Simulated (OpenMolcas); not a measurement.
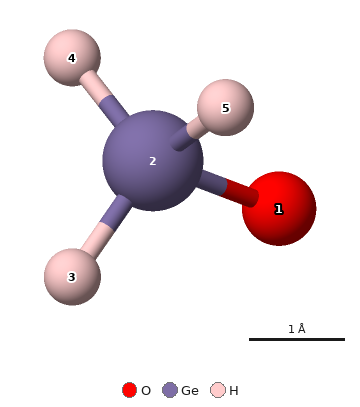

**Figure 1.** The structure (ball-and-stick view, seen at an oblique angle; atoms are numbered from 1 in the order of the input). Sticks mark near contacts.

**Single-point calculation of GeH3O (part 1 of 3)**

GeH3O, multiplicity 4, SMILES [O][GeH3], computed with M06-L/def2-TZVP, UKS (OpenMolcas 26.06).

The geometry is that of the parent species in another charge or spin state. The geometry comes from this level: PBE0-D4/def2-TZVP.

Input file
```
&GATEWAY
  BasLib
  $CurrDir
  Coord
  5
  angstrom
  O       -1.443900       0.418600       0.777300
  Ge       0.072300      -0.056300      -0.056900
  H       -0.162200      -0.091200      -1.574700
  H        0.548000      -1.418100       0.471500
  H        1.035700       1.073400       0.341400
  Basis
  def2-TZVP
  Group
  NoSym

&SEWARD
  GridInput
  Grid=UltraFine
  End of Grid

&SCF
  UHF
  Spin
  4
  KSDFT
  M06L
  Thresholds
  1e-10 1e-07 1e-07 1e-05
  PrOrbitals
  1 2
```

Machine: 1 thread of AMD EPYC (Zen 3), 128 GiB of memory available, shared host.

Launched with:
```bash
export MOLCAS_MEM=1860
pymolcas test.inp > test.log
```

Log
```
--- Start Module: gateway ---

                                              &GATEWAY

                       available to each process: 1.9 GB of memory, 1 thread

 Basis Set     1 Label: O.DEF2-TZVP
 Basis set is read from library:.
 basistype.tbl is not found

 Basis Set     2 Label: GE.DEF2-TZVP
 Basis set is read from library:.
 basistype.tbl is not found

 Basis Set     3 Label: H.DEF2-TZVP
 Basis set is read from library:.
 basistype.tbl is not found

++    Symmetry information:
      ---------------------

                    Character Table for C1

                             E
                    a        1  x, y, xy, Rz, z, xz, Ry, yz, Rx, I
--

++    Basis set information:
      ----------------------

      Basis set label: O.DEF2-TZVP.........

      Electronic valence basis set:
      ------------------
      Associated Effective Charge   8.000000 au
      Associated Actual Charge      8.000000 au
      Nuclear Model: Point charge

      Shell  nPrim  nBasis  Cartesian Spherical Contaminant
         s      11       5        X
         p       6       3        X
         d       2       2                 X
         f       1       1                 X

      Basis set label: GE.DEF2-TZVP.........

      Electronic valence basis set:
      ------------------
      Associated Effective Charge  32.000000 au
      Associated Actual Charge     32.000000 au
      Nuclear Model: Point charge

      Shell  nPrim  nBasis  Cartesian Spherical Contaminant
         s      17       6        X
         p      12       5        X
         d       8       4                 X
         f       1       1                 X

      Basis set label: H.DEF2-TZVP.........

      Electronic valence basis set:
      ------------------
      Associated Effective Charge   1.000000 au
      Associated Actual Charge      1.000000 au
      Nuclear Model: Point charge

      Shell  nPrim  nBasis  Cartesian Spherical Contaminant
         s       5       3        X
         p       1       1        X
--

++    Molecular structure info:
      -------------------------

                    ************************************************
                    **** Cartesian Coordinates / bohr, angstrom ****
                    ************************************************

     Center  Label                x              y              z                     x              y              z
        1      O1              -2.728576       0.791039       1.468884             -1.443900       0.418600       0.777300
        2      GE2              0.136627      -0.106392      -0.107525              0.072300      -0.056300      -0.056900
        3      H3              -0.306514      -0.172343      -2.975752             -0.162200      -0.091200      -1.574700
        4      H4               1.035570      -2.679821       0.891006              0.548000      -1.418100       0.471500
        5      H5               1.957189       2.028432       0.645152              1.035700       1.073400       0.341400

                    ***************************************
                    *    InterNuclear Distances / bohr    *
                    ***************************************

               1 O1            2 GE2           3 H3            4 H4            5 H5
    1 O1       0.000000
    2 GE2      3.391141        0.000000
    3 H3       5.152599        2.903006        0.000000
    4 H4       5.152631        2.903050        4.800046        0.000000
    5 H5       4.915899        2.904900        4.804031        4.803901        0.000000

                    *******************************************
                    *    InterNuclear Distances / angstrom    *
                    *******************************************

               1 O1            2 GE2           3 H3            4 H4            5 H5
    1 O1       0.000000
    2 GE2      1.794514        0.000000
    3 H3       2.726638        1.536205        0.000000
    4 H4       2.726655        1.536228        2.540075        0.000000
    5 H5       2.601382        1.537207        2.542183        2.542115        0.000000

                    **************************************
                    *    Valence Bond Angles / degree    *
                    **************************************
                          Atom centers                 Phi
                      3 H3       2 GE2      4 H4       111.53
                      3 H3       2 GE2      5 H5       111.61
                      4 H4       2 GE2      5 H5       111.61
--

            Nuclear Potential Energy            113.90988137 au

--- Stop Module: gateway /rc=_RC_ALL_IS_WELL_ ---

--- Start Module: seward ---

                                              &SEWARD

                       available to each process: 1.9 GB of memory, 1 thread

               SEWARD will generate:
                  Multipole Moment integrals up to order  2
                  Kinetic Energy integrals
                  Nuclear Attraction integrals (point charge)
                  One-Electron Hamiltonian integrals
                  Velocity integrals
                  Orbital angular momentum around ( -0.3318   0.0426   0.1517 )
                  Velocity quadrupole around ( -0.3318   0.0426   0.1517 )
                  Two-Electron Repulsion integrals

                   Integrals are discarded if absolute value <: 1.00E-14
                   Integral cutoff threshold is set to       <: 1.00E-16

            Nuclear Potential Energy            113.90988137 au

      Basis set specifications :
      Symmetry species         a
      Basis functions           97

--- Stop Module: seward /rc=_RC_ALL_IS_WELL_ ---
--- Module seward spent 5 seconds ---

--- Start Module: scf ---

                                                &SCF

                       available to each process: 1.9 GB of memory, 1 thread

++    Input section:
      --------------

      Header of the integral files:

      Cartesian coordinates in angstrom:
      -----------------------------------------------------
      No.  Label        X            Y            Z
      -----------------------------------------------------
       1   O1        -1.44390000   0.41860000   0.77730000
       2   GE2        0.07230000  -0.05630000  -0.05690000
       3   H3        -0.16220000  -0.09120000  -1.57470000
       4   H4         0.54800000  -1.41810000   0.47150000
       5   H5         1.03570000   1.07340000   0.34140000
      -----------------------------------------------------
      Nuclear repulsion energy =  113.90988137
--

++    Orbital specifications:
      -----------------------

      Symmetry species               1
                                     a
      Frozen orbitals                0
      Start temperature = 0.500
      End temperature   = 0.010
      Temperature Factor= 0.460
      Deleted orbitals               0
      Total number of orbitals      97
      Number of basis functions     97
--

      Molecular charge                           0.000

      Numerical integration parameters
      --------------------------------
      Radial quadrature type:                         MHL
      Size of radial grid:                            99
      Lebedev angular grid:                           41
      Angular grid pruned with the crowding factor:  1.00E+10
                                 and fading factor:  1.00E+01
      Screening threshold for integral computation:   1.00E-11
      Radial quadrature accuracy:                     1.00E-25
      Maximum batch size:                             128
      AO values are stored on disk
      The same grid will be used for all iterations.

      DFT functional specifications
      -----------------------------
      Using Libxc version: 6.2.2
      Please cite the following reference:
      S. Lehtola, C. Steigemann, M. J.T. Oliveira, and M. A.L. Marques.,  SoftwareX 7, 1–5 (2018) doi:10.1016/j.softx.2017.11.002

      * Minnesota M06-L exchange functional
      * Minnesota M06-L correlation functional
        - Y. Zhao and D. G. Truhlar.,  Theor. Chem. Acc. 120, 215 (2008) doi:10.1007/s00214-007-0310-x

++    Optimization specifications:
      ----------------------------

      SCF Algorithm: Conventional USCF
      D(i)-D(i-1) density differences are used
      Number of density matrices in core                 5
      Maximum number of NDDO SCF iterations            400
      Maximum number of HF SCF iterations              400
      Threshold for SCF energy change             1.00E-10
      Threshold for density matrix                1.00E-07
      Threshold for Fock matrix                   1.00E-07
      Threshold for linear dependence             1.00E-09
      Threshold at which DIIS is turned on        1.50E-01
      Maximum depth in the DIIS procedure                5
      Maximum depth in the BFGS Hessian update          30
      Threshold at which QNR/C2DIIS is turned on  7.50E-02
      Threshold for Norm(delta) (QNR/C2DIIS)      1.00E-05
      All orbitals punched on: UHFORB
--

      Input vectors read from INPORB
      Orbital file label: *Guess orbitals

++ Convergence information
                               UHF M06L       iterations: Energy and convergence statistics

Iter     Tot. M06L       One-elec.       Two-elec.     Energy      Max Dij or  Max Fij      DNorm      TNorm      AccCon     Time
         Energy          Energy          Energy        Change      Delta Norm                                                in Sec.

 The total and one-electron energies are shifted by a value of      2000. a.u.

   1  -151.081668341 -1292.312284698  1027.320734985   0.00E+00    2.56E-01*   4.86E+00*    9.71E+00   3.55E+02   None         3.
   2  -151.434813183 -1326.389060534  1061.044365979  -3.53E-01*   1.65E-01*   1.55E-01*    1.16E+01   3.60E+02   EDIIS        3.
   3  -153.023475245 -1297.220228392  1030.286871775  -1.59E+00*   1.37E-01*   2.48E-01*    6.07E+00   3.55E+02   EDIIS        3.
   4  -153.275572130 -1334.573670738  1067.388217236  -2.52E-01*   2.86E-01*   1.56E-01*    3.85E+00   3.61E+02   EDIIS        3.
   5  -153.215195791 -1298.095405607  1030.970328444   6.04E-02*   4.88E-01*   1.07E-01*    3.34E+00   3.55E+02   EDIIS        3.
   6  -152.970605599 -1312.582394288  1045.701907316   2.45E-01*   1.66E-01*   1.63E-01*    3.63E+00   3.58E+02   EDIIS        3.
   7  -153.610504077 -1321.467115352  1053.946729903  -6.40E-01*   1.65E-01*   7.88E-02*    3.18E+00   3.59E+02   EDIIS        3.
   8  -153.647069082 -1308.265730044  1040.708779590  -3.66E-02*   1.24E-01*   6.49E-02*    1.17E+00   3.57E+02   EDIIS        3.
   9  -153.674921759 -1317.598439347  1050.013636216  -2.79E-02*   4.97E-01*   3.25E-02*    3.84E-01   3.58E+02   EDIIS        3.
  10  -153.620043101 -1311.531423136  1044.001498663   5.49E-02*   1.37E-01*   2.78E-02*    1.16E+00   3.57E+02   EDIIS        3.
  11  -153.678377575 -1313.031473309  1045.443214361  -5.83E-02*   3.29E-02*   8.31E-03*    2.89E-01   3.58E+02   EDIIS        3.
  12  -153.684006716 -1315.094173921  1047.500285832  -5.63E-03*   1.24E-01*   6.53E-03*    9.69E-02   3.58E+02   EDIIS        3.

       Fermi aufbau procedure completed!
      nOcc(alpha)=   23
      nOcc(beta) =   20

  13  -153.681075645 -1314.965129985  1047.374172967   2.93E-03*   3.21E-02*   3.60E-03*    1.73E-01   3.58E+02   c2DIIS       3.
  14  -153.684132902 -1314.884513598  1047.290499324  -3.06E-03*   2.29E-01*   5.86E-03*    4.99E-02   3.58E+02   QNRc2DIIS    3.
  15  -153.678469440 -1315.327088353  1047.738737541   5.66E-03*   1.96E-01*   3.52E-02*    2.38E-01   3.58E+02   QNRc2DIIS    3.
  16  -153.684317995 -1315.084606509  1047.490407141  -5.85E-03*   5.78E-03*   7.83E-04*    1.67E-01   3.58E+02   QNRc2DIIS    3.
  17  -153.684323788 -1314.976227604  1047.382022443  -5.79E-06*   1.11E-03*   2.70E-04*    1.63E-02   3.58E+02   QNRc2DIIS    3.
  18  -153.684324452 -1315.005096066  1047.410890242  -6.64E-07*   3.39E-03*   2.04E-04*    2.07E-03   3.58E+02   QNRc2DIIS    3.
  19  -153.684324845 -1315.004265491  1047.410059273  -3.93E-07*   4.09E-04*   4.02E-05*    3.99E-03   3.58E+02   QNRc2DIIS    3.
  20  -153.684324869 -1315.004926104  1047.410719863  -2.40E-08*   9.54E-05*   9.40E-06*    8.29E-04   3.58E+02   QNRc2DIIS    3.
  21  -153.684324870 -1315.004793925  1047.410587683  -8.19E-10*   6.23E-05*   2.84E-06*    3.70E-04   3.58E+02   QNRc2DIIS    3.
  22  -153.684324870 -1315.004741094  1047.410534851  -1.22E-10*   2.49E-05*   1.86E-06*    1.02E-04   3.58E+02   QNRc2DIIS    3.
  23  -153.684324870 -1315.004794538  1047.410588295  -5.73E-11    6.70E-06    4.76E-07*    6.13E-05   3.58E+02   QNRc2DIIS    3.
  24  -153.684324870 -1315.004786223  1047.410579981  -5.00E-12    3.97E-06    1.21E-07*    8.80E-06   3.58E+02   QNRc2DIIS    3.
  25  -153.684324870 -1315.004783605  1047.410577362  -1.82E-12    9.72E-07    8.22E-08     6.55E-06   3.58E+02   QNRc2DIIS    3.

       Convergence after  25 Iterations
--

 *****************************************************************************************************************************
 *                                             SCF/KS-DFT Program, Final results                                             *
 *                                                       Final Results                                                       *
 *****************************************************************************************************************************

::    Total KS-DFT energy                           -2153.6843248700
      One-electron energy                           -3315.0047836047
      Two-electron energy                            1047.4105773623
      Nuclear repulsion energy                        113.9098813723
      Kinetic energy (interpolated)                  2151.5844028441
      Virial theorem                                    1.0009759887
      Total spin, S(S+1)                                3.7626219211
      Total spin, S                                     1.5031529949
      Max non-diagonal density matrix element           0.0000006223
      Max non-diagonal Fock matrix element              0.0000000268

      All orbitals with orbital energies smaller than  E(LUMO)+0.5 are printed

++    Molecular orbitals:
      -------------------

      Title: UKS-DFT orbitals (alpha)

      Molecular orbitals for symmetry species 1: a

      Basis set list:
        1 O1     1s                 21 O1     3d1+               41 GE2    2px                61 GE2    3d0                81 H3     1s
        2 O1     1s                 22 O1     3d1+               42 GE2    2px                62 GE2    3d0                82 H3     1s
        3 O1     1s                 23 O1     3d2+               43 GE2    2py                63 GE2    3d0                83 H3     2px
        4 O1     1s                 24 O1     3d2+               44 GE2    2py                64 GE2    3d0                84 H3     2py
        5 O1     1s                 25 O1     4f3-               45 GE2    2py                65 GE2    3d1+               85 H3     2pz
        6 O1     2px                26 O1     4f2-               46 GE2    2py                66 GE2    3d1+               86 H4     1s
        7 O1     2px                27 O1     4f1-               47 GE2    2py                67 GE2    3d1+               87 H4     1s
        8 O1     2px                28 O1     4f0                48 GE2    2pz                68 GE2    3d1+               88 H4     1s
        9 O1     2py                29 O1     4f1+               49 GE2    2pz                69 GE2    3d2+               89 H4     2px
       10 O1     2py                30 O1     4f2+               50 GE2    2pz                70 GE2    3d2+               90 H4     2py
       11 O1     2py                31 O1     4f3+               51 GE2    2pz                71 GE2    3d2+               91 H4     2pz
       12 O1     2pz                32 GE2    1s                 52 GE2    2pz                72 GE2    3d2+               92 H5     1s
       13 O1     2pz                33 GE2    1s                 53 GE2    3d2-               73 GE2    4f3-               93 H5     1s
       14 O1     2pz                34 GE2    1s                 54 GE2    3d2-               74 GE2    4f2-               94 H5     1s
       15 O1     3d2-               35 GE2    1s                 55 GE2    3d2-               75 GE2    4f1-               95 H5     2px
       16 O1     3d2-               36 GE2    1s                 56 GE2    3d2-               76 GE2    4f0                96 H5     2py
       17 O1     3d1-               37 GE2    1s                 57 GE2    3d1-               77 GE2    4f1+               97 H5     2pz
       18 O1     3d1-               38 GE2    2px                58 GE2    3d1-               78 GE2    4f2+
       19 O1     3d0                39 GE2    2px                59 GE2    3d1-               79 GE2    4f3+
       20 O1     3d0                40 GE2    2px                60 GE2    3d1-               80 H3     1s

  Index Energy  Occupation Coefficients ...

    1 -398.0717    1.0000         32 GE2    1s     ( 0.997),

    2  -49.6722    1.0000         33 GE2    1s     ( 1.039),

    3  -44.0922    1.0000         38 GE2    2px    (-0.829),    48 GE2    2pz    ( 0.463),

    4  -44.0919    1.0000         43 GE2    2py    (-0.517),    48 GE2    2pz    ( 0.795),
```

Time and hardware: the OpenMolcas run behind this (5 atoms in its input) took 89 s on one thread of AMD EPYC 7R43 (Zen 3). The machine was shared, so the time is rough.
